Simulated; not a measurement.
# Which magnetic order has the lowest energy in EuPd₂?

EuPd₂, cubic, space group Fd3̄m (No. 227), a = 7.771 Å. Several collinear patterns were run to self-consistency, and a Heisenberg model was made from the exchange couplings of one of them. Level: PBEsol+U, with U = 6 eV on Eu f.

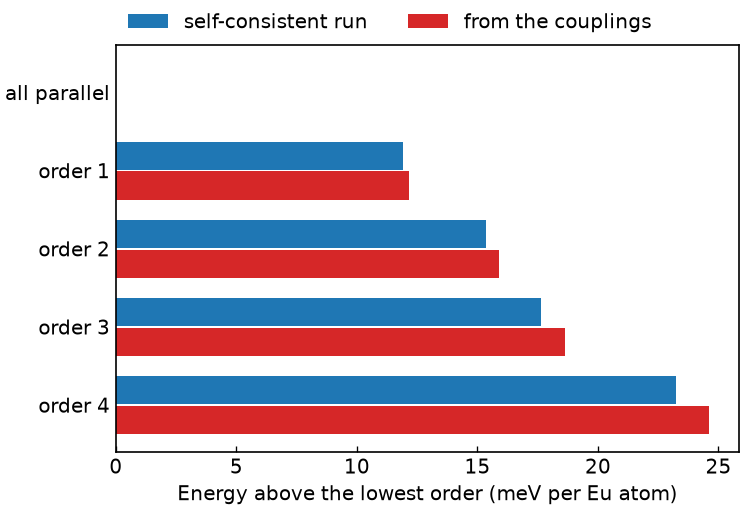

The table tells how many Eu neighbours at a given distance are antiparallel, for the strongest couplings that tell these orders apart (J in meV). Turning one neighbour from parallel to antiparallel adds 2J to the energy per atom. Other couplings, not listed, change the energies by up to 1.69 meV.

| order | of 4 at 3.36 Å (J = 2.27) | of 12 at 5.49 Å (J = 0.17) | of 12 at 6.44 Å (J = 0.21) | self-consistent (meV) | from couplings (meV) |
| --- | --- | --- | --- | --- | --- |
| all parallel | 0 | 0 | 0 | 0.00 | 0.00 |
| order 1 | 1 | 6 | 9 | 11.9 | 12.2 |
| order 2 | 2 | 8 | 6 | 15.4 | 15.9 |
| order 3 | 3 | 6 | 3 | 17.6 | 18.6 |
| order 4 | 4 | 0 | 12 | 23.3 | 24.6 |

Of the five collinear orders, the one with all moments parallel is lowest. Order 4 costs the most, 23.3 meV. Other patterns weren't tried. The couplings were taken from small rotations of the moments in the lowest state alone, yet they place the other orders to within 1.37 meV. The measured Curie temperature is about 80 K (arXiv:2311.00501). The cell is a computed one from the Materials Project, not a measured one.

Measured cost of the runs behind these results (PBEsol+U, spin-polarised, EuPd2, cutoff 420 eV), all on 4 threads of Arm Neoverse V1, shared host:

| run | atoms | k-mesh | runs | wall time |
| --- | --- | --- | --- | --- |
| SCF | 6 | 8×8×8 | 2 | 15 to 19 s each |
| SCF | 12 | 8×4×8 | 1 | 66 s |
| SCF | 12 | 8×8×4 | 2 | 62 to 64 s each |
| SCF, exchange couplings and bands, from a saved state | 6 | 8×8×8 | 1 | 14 min |

Each time is that of one step. Some steps read the files of earlier runs, which need not all be listed here.
